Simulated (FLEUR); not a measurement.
**Collinear magnetic orders of EuSe with FLEUR**

Wanted: the moments of EuSe and the energy of each order that was tried.

Calculated with FLEUR MaX-R8.1; LDA (VWN) with U = 4.02 eV, J = 0.7 eV on Eu f; all-electron FLAPW, Dirac cores, scalar-relativistic bands.

## Step 1: The starting structure

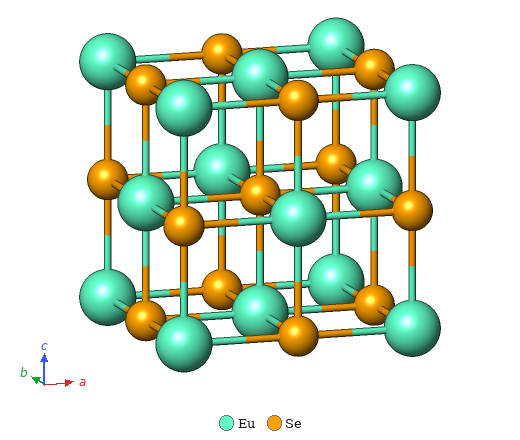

The cell as given, slightly off an axis (europium green, selenium orange). This picture shows the conventional cell, with its axes. Some periodic images of atoms are drawn too.

## Step 2: Order 1, typed as ferro +

The parallel start comes first: it shows whether parallel moments hold. A Hubbard U acts on the open shell, since semilocal functionals spread its electrons too much.

The file n_mmp_mat seeds the f occupations with whole cubic orbitals by Hund's first rule, so that the U acts from the first pass. inpgen writes inp.xml from crystal.txt; cutoffs, mixing, functional, smearing and local orbitals are then set in the file. The k list default-1 (kpts.xml, not shown) is a Γ-centred 6×6×6 mesh; where the ranks do not divide the number of points, some are split in two of half the weight.

Contents of inp.xml:

```
<?xml version="1.0" encoding="UTF-8" standalone="no"?>
<fleurInput fleurInputVersion="0.39">
   <comment>
      EuSe
   </comment>
   <calculationSetup>
      <cutoffs Kmax="3.6" Gmax="10.8" GmaxXC="10.8" numbands="0"/>
      <scfLoop itmax="130" minDistance="0.0001" maxIterBroyd="15" imix="Anderson" alpha="0.05" precondParam="0.0" spinf="2.0" sdNocoIR="T"/>
      <coreElectrons ctail="T" frcor="F" kcrel="0" coretail_lmax="0"/>
      <xcFunctional name="vwn" relativisticCorrections="F"/>
      <magnetism jspins="2"/>
      <soc l_soc="F" theta="0.0" phi="0.0" spav="F"/>
      <expertModes spex="0" secvar="F"/>
      <geometryOptimization l_f="F" forcealpha="1.0" forcemix="BFGS" epsdisp="0.00001" epsforce="0.00001"/>
      <ldaU l_linMix="F" mixParam="0.05" spinf="1.0"/>
   </calculationSetup>
   <cell>
      <bzIntegration valenceElectrons="33.0" mode="hist" fermiSmearingEnergy="0.00293995">
         <kPointListSelection listName="default-1"/>
         <xi:include xmlns:xi="http://www.w3.org/2001/XInclude" href="kpts.xml"> </xi:include>
      </bzIntegration>
      <xi:include xmlns:xi="http://www.w3.org/2001/XInclude" href="sym.xml"> </xi:include>
      <bulkLattice scale="1.0">
         <bravaisMatrix>
            <row-1>    0.0000000000000000     5.8496472186992996     5.8496472186992996</row-1>
            <row-2>    5.8496472186992996     0.0000000000000000     5.8496472186992996</row-2>
            <row-3>    5.8496472186992996     5.8496472186992996     0.0000000000000000</row-3>
         </bravaisMatrix>
      </bulkLattice>
   </cell>
   <atomSpecies>
      <species name="Europium (7.000" element="Eu" atomicNumber="63">
         <mtSphere radius="2.8" gridPoints="925" logIncrement="0.014"/>
         <atomicCutoffs lmax="10" lnonsphr="8"/>
         <electronConfig flipSpins="F">
            <coreConfig>(1s1/2) (2s1/2) (2p1/2) (2p3/2) (3s1/2) (3p1/2) (3p3/2) (4s1/2) (3d3/2) (3d5/2) (4p1/2) (4p3/2) (4d3/2) (4d5/2)</coreConfig>
            <valenceConfig>(5s1/2) (5p1/2) (5p3/2) (6s1/2) (4f5/2) (4f7/2)</valenceConfig>
            <stateOccupation state="(4f5/2)" spinUp="3.0" spinDown="0.0"/>
            <stateOccupation state="(4f7/2)" spinUp="4.0" spinDown="0.0"/>
         </electronConfig>
         <energyParameters s="6" p="6" d="5" f="4"/>
         <ldaU l="3" U="4.02" J="0.7" l_amf="F"/>
         <lo type="SCLO" l="0" n="5" eDeriv="0"/>
         <lo type="SCLO" l="1" n="5" eDeriv="0"/>
      </species>
      <species name="Selenium (Se)" element="Se" atomicNumber="34">
         <mtSphere radius="2.8" gridPoints="925" logIncrement="0.014"/>
         <atomicCutoffs lmax="10" lnonsphr="8"/>
         <electronConfig flipSpins="F">
            <coreConfig>(1s1/2) (2s1/2) (2p1/2) (2p3/2) (3s1/2) (3p1/2) (3p3/2)</coreConfig>
            <valenceConfig>(4s1/2) (3d3/2) (3d5/2) (4p1/2) (4p3/2)</valenceConfig>
            <stateOccupation state="(4p1/2)" spinUp="0.666667" spinDown="0.666667"/>
            <stateOccupation state="(4p3/2)" spinUp="1.333333" spinDown="1.333333"/>
         </electronConfig>
         <energyParameters s="4" p="4" d="3" f="4"/>
      </species>
   </atomSpecies>
   <atomGroups>
      <atomGroup species="Europium (7.000">
         <relPos label="                   1">.0000000000 .0000000000 .0000000000</relPos>
         <force calculate="T" relaxXYZ="TTT"/>
      </atomGroup>
      <atomGroup species="Selenium (Se)">
         <relPos label="                   2">1.000/2.000 1.000/2.000 1.000/2.000</relPos>
         <force calculate="T" relaxXYZ="TTT"/>
      </atomGroup>
   </atomGroups>
   <output dos="F" band="F" slice="F">
      <bandDOS minEnergy="-.5*Htr" maxEnergy="0.5*Htr" sigma="0.015" storeEVData="T"/>
      <plotting iplot="0" polar="F">
         <plot TwoD="T" vec1="  1.0  0.0  0.0" vec2="  0.0  1.0  0.0" vec3="  0.0  0.0  1.0" zero="  0.0  0.0  0.0" file="plot"/>
      </plotting>
      <moessbauerParams electricFieldGradient="F" isomerShift="F" coreHyperfine="F" valenceHyperfine="F"/>
   </output>
</fleurInput>
```

Contents of crystal.txt:

```
EuSe
&input film=F cartesian=F /
0.00000000000  3.09550000000  3.09550000000
3.09550000000  0.00000000000  3.09550000000
3.09550000000  3.09550000000  0.00000000000
1.8897261246
1.0 1.0 1.0

2
63 0.00000000000  0.00000000000  0.00000000000 : 7.000
34 0.50000000000  0.50000000000  0.50000000000

&kpt div1=6 div2=6 div3=6 gamma=T /
```

Run with:

```bash
$ OMP_NUM_THREADS=1 inpgen -f crystal.txt > inpgen.log  # inp.xml is then edited as shown
$ OMP_NUM_THREADS=1 mpirun -n 4 fleur_MPI > fleur.log
```

The program printed:

```text
Welcome to FLEUR        (www.flapw.de)
      MaX-Release 8.1          (www.max-centre.eu)

 ========== k-point set info ==========
 Selected k-point list: default-1
 k-point list type: mesh
 6 x 6 x 6
 Number of k points: 16

 ------------Calculation Setup---------------------------
 Number of MPI-tasks      :            4
 Number of PE/node        :            4
 Number of OMP-threads    :            1
 k-points in parallel     :            4
 pe's per k-point         :            1
 No of k-point loops      :            4
 Eigenvalue solver        :       lapack
 Number of basis functions:          344
 Approximate size of matrices (H+S) per k-point:         0.002 GB
 --------------------------------------------------------
 Iteration:     1   Distance:       5.23210387 me/bohr^3
 Iteration:     2   Distance:       4.72920266 me/bohr^3
 Iteration:     3   Distance:       2.53339383 me/bohr^3
 Iteration:     4   Distance:       1.63615591 me/bohr^3
 Iteration:     5   Distance:       1.05445338 me/bohr^3
 Iteration:     6   Distance:       0.45890844 me/bohr^3
 Iteration:     7   Distance:       0.37352507 me/bohr^3
 Iteration:     8   Distance:       0.05007517 me/bohr^3
 Iteration:     9   Distance:       0.04326553 me/bohr^3
 Iteration:    10   Distance:       0.01649865 me/bohr^3
 Iteration:    11   Distance:       0.00348965 me/bohr^3
 Iteration:    12   Distance:       0.00301298 me/bohr^3
 Iteration:    13   Distance:       0.00041186 me/bohr^3
 Iteration:    14   Distance:       0.00039355 me/bohr^3
 Iteration:    15   Distance:       0.00003045 me/bohr^3

 ********************************************************************
 Run finished successfully
 Stop message:
   all done
 ********************************************************************

--- out.xml (last complete iteration) ---
<iteration numberForCurrentRun="   15" overallNumber="   15">
         [... left out ...]
         <bandgap value="0.6620658565" units="eV"/>
         <sumValenceSingleParticleEnergies value="-18.3201100822" units="Htr"/>
         <FermiEnergy value="0.2475031312" units="Htr"/>
         <valenceDensity>
            <mtCharges spin="1">
               <mtCharge atomType="1" total="11.0379020" s="1.0414854" p="2.9326531" d="0.1780765" f="6.8835108"/>
               <mtCharge atomType="2" total="7.7695076" s="0.8934794" p="1.8616511" d="5.0056840" f="0.0060137"/>
            </mtCharges>
            <mtCharges spin="2">
               <mtCharge atomType="1" total="4.0999316" s="1.0348249" p="2.9051731" d="0.1394446" f="0.0182628"/>
               <mtCharge atomType="2" total="7.8263406" s="0.8970975" p="1.9212039" d="5.0034424" f="0.0031910"/>
            </mtCharges>
            <spinDependentCharge spin="1" total="20.0000000" interstitial="1.1925904" mtSpheres="18.8074096"/>
            <spinDependentCharge spin="2" total="13.0000000" interstitial="1.0737278" mtSpheres="11.9262722"/>
            <totalCharge value="33.0000000000"/>
         </valenceDensity>
         [... left out ...]
         <allElectronCharges>
            <spinDependentCharge spin="1" total="52.0000000" interstitial="1.1926017" mtSpheres="50.8073983"/>
            <spinDependentCharge spin="2" total="45.0000000" interstitial="1.0737411" mtSpheres="43.9262589"/>
            <totalCharge value="96.9999999860"/>
         </allElectronCharges>
         <magneticMomentsInMTSpheres units="muBohr">
            <globalMagMoment atomType="1" vec="0.00000   0.00000   6.93797"/>
            <localMagMoment atomType="1" vec="0.00000   0.00000   6.93797"/>
            <globalMagMoment atomType="2" vec="0.00000   0.00000  -0.05683"/>
            <localMagMoment atomType="2" vec="0.00000   0.00000  -0.05683"/>
         </magneticMomentsInMTSpheres>
         <moessbauerParams unitsHFF="kG" unitsIS="e/bohr^3" unitsEFG="Htr/bohr^2">
         </moessbauerParams>
         <totalEnergy value="   -13272.3579627940" units="Htr">
            <sumOfEigenvalues value="    -8074.6987545665">
               <coreElectrons value="-8056.3786444843"/>
               <valenceElectrons value="-18.3201100822"/>
            </sumOfEigenvalues>
            <densityCoulombPotentialIntegral value="-21922.7373439533"/>
            <densityEffectivePotentialIntegral value="-22348.7630572368"/>
            <chargeDenXCDenIntegral value="-321.2098838478"/>
            <FockExchangeEnergyValence value="0.0000000000"/>
            <FockExchangeEnergyCore value="0.0000000000"/>
            <atomTypeDependentContributions atomType="1">
               <electronNucleiInteractionDifferentMTs value="13298.1647884315"/>
               <MadelungTerm value="-26.9049865651"/>
            </atomTypeDependentContributions>
            <atomTypeDependentContributions atomType="2">
               <electronNucleiInteractionDifferentMTs value="2931.8537085889"/>
               <MadelungTerm value="-7.3331633280"/>
            </atomTypeDependentContributions>
            <dftUCorrection value="-0.4129372738"/>
            <tkbTimesEntropy value="0.0000132912"/>
            <freeEnergy value="-13272.3579760851"/>
            <extrapolationTo0K value="-13272.3579694395"/>
         </totalEnergy>
         <ldaUDensityMatrix>
            <densityMatrixFor spin="1" atomType="1" uIndex="1" l="3" U="4.02000000" J="0.70000000">
               (+0.98387,+0.00000) (+0.00000,+0.00000) (+0.00000,+0.00000) (+0.00000,+0.00000) (+0.00008,+0.00000) (+0.00000,+0.00000) (+0.00000,+0.00000)
               (+0.00000,+0.00000) (+0.98208,+0.00000) (+0.00000,+0.00000) (+0.00000,+0.00000) (+0.00000,+0.00000) (+0.00169,+0.00000) (+0.00000,+0.00000)
               (+0.00000,+0.00000) (+0.00000,+0.00000) (+0.98383,+0.00000) (+0.00000,+0.00000) (+0.00000,+0.00000) (+0.00000,+0.00000) (+0.00008,+0.00000)
               (+0.00000,+0.00000) (+0.00000,+0.00000) (+0.00000,+0.00000) (+0.98394,+0.00000) (+0.00000,+0.00000) (+0.00000,+0.00000) (+0.00000,+0.00000)
               (+0.00008,+0.00000) (+0.00000,+0.00000) (+0.00000,+0.00000) (+0.00000,+0.00000) (+0.98383,+0.00000) (+0.00000,+0.00000) (+0.00000,+0.00000)
               (+0.00000,+0.00000) (+0.00169,+0.00000) (+0.00000,+0.00000) (+0.00000,+0.00000) (+0.00000,+0.00000) (+0.98208,+0.00000) (+0.00000,+0.00000)
               (+0.00000,+0.00000) (+0.00000,+0.00000) (+0.00008,+0.00000) (+0.00000,+0.00000) (+0.00000,+0.00000) (+0.00000,+0.00000) (+0.98387,+0.00000)
            </densityMatrixFor>
            <densityMatrixFor spin="2" atomType="1" uIndex="1" l="3" U="4.02000000" J="0.70000000">
               (+0.00346,+0.00000) (+0.00000,+0.00000) (+0.00000,+0.00000) (+0.00000,+0.00000) (+0.00164,+0.00000) (+0.00000,+0.00000) (+0.00000,+0.00000)
               (+0.00000,+0.00000) (+0.00069,+0.00000) (+0.00000,+0.00000) (+0.00000,+0.00000) (+0.00000,+0.00000) (+0.00065,+0.00000) (+0.00000,+0.00000)
               (+0.00000,+0.00000) (+0.00000,+0.00000) (+0.00261,+0.00000) (+0.00000,+0.00000) (+0.00000,+0.00000) (+0.00000,+0.00000) (+0.00164,+0.00000)
               (+0.00000,+0.00000) (+0.00000,+0.00000) (+0.00000,+0.00000) (+0.00473,+0.00000) (+0.00000,+0.00000) (+0.00000,+0.00000) (+0.00000,+0.00000)
               (+0.00164,+0.00000) (+0.00000,+0.00000) (+0.00000,+0.00000) (+0.00000,+0.00000) (+0.00261,+0.00000) (+0.00000,+0.00000) (+0.00000,+0.00000)
               (+0.00000,+0.00000) (+0.00065,+0.00000) (+0.00000,+0.00000) (+0.00000,+0.00000) (+0.00000,+0.00000) (+0.00069,+0.00000) (+0.00000,+0.00000)
               (+0.00000,+0.00000) (+0.00000,+0.00000) (+0.00164,+0.00000) (+0.00000,+0.00000) (+0.00000,+0.00000) (+0.00000,+0.00000) (+0.00346,+0.00000)
            </densityMatrixFor>
         </ldaUDensityMatrix>
         <ldaUDensityMatrixConvergence>
            <distance spin="1" distance="0.000000"/>
            <distance spin="2" distance="0.000000"/>
         </ldaUDensityMatrixConvergence>
         <densityConvergence units="me/bohr^3">
            <chargeDensity spin="1" distance="0.0000187573"/>
            <chargeDensity spin="2" distance="0.0000152180"/>
            <overallChargeDensity distance="0.0000304450"/>
            <spinDensity distance="0.0000154901"/>
         </densityConvergence>
      </iteration>
```

The job ended after 7.7 s (4 MPI ranks of Intel Xeon 6975P-C (Granite Rapids), shared host; peak memory 0.24 GiB).

Spin moment in the muffin-tin sphere by atom:

```csv
atom,spin moment in the muffin-tin sphere (μB)
Eu1,6.94
Se2,-0.06
```

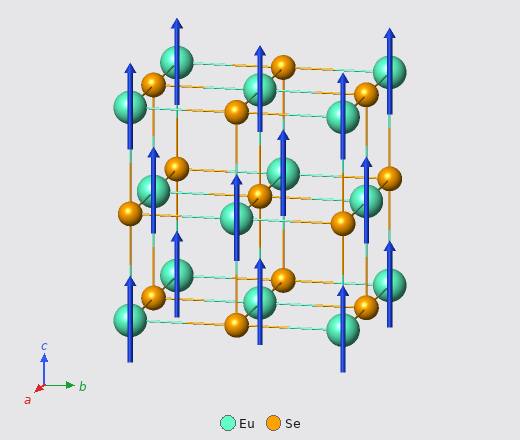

Spin moment in the muffin-tin sphere as arrows, the longest 6.94 μB. Up and down stand for the sign. Arrows give size and sign along the axis of quantisation, drawn up and down the page. Some periodic images of atoms are drawn too.

Numbers from this step:

```yaml
free_energy: -361159.2593 eV
program_s_band_gap_on_this_mesh_in_a_metal_only_a_level_spacing: 0.6621 eV
magnetization: 7 μB
final_state: ferromagnetic, with opposed induced moments
```

After 15 cycles the largest moment stands at 6.94 μB.

[end of part 1 of 2]

[Logs and program files are shortened in this print: banners, set-up blocks, solver, clock and traceback lines can be left out without a mark of their own.]

[Logs are printed without paths, hosts, clocks, repeated set-up lines and the standing remarks that a program may print on its own settings, such as how far it seeks lower states.]

[Hosts, paths, dates, database ids (printed as entryN), source tags and the programs' standing remarks are cut or masked in the printed files.]

[Where a cell is said to come from a database of computed structures, the database is the Materials Project.]
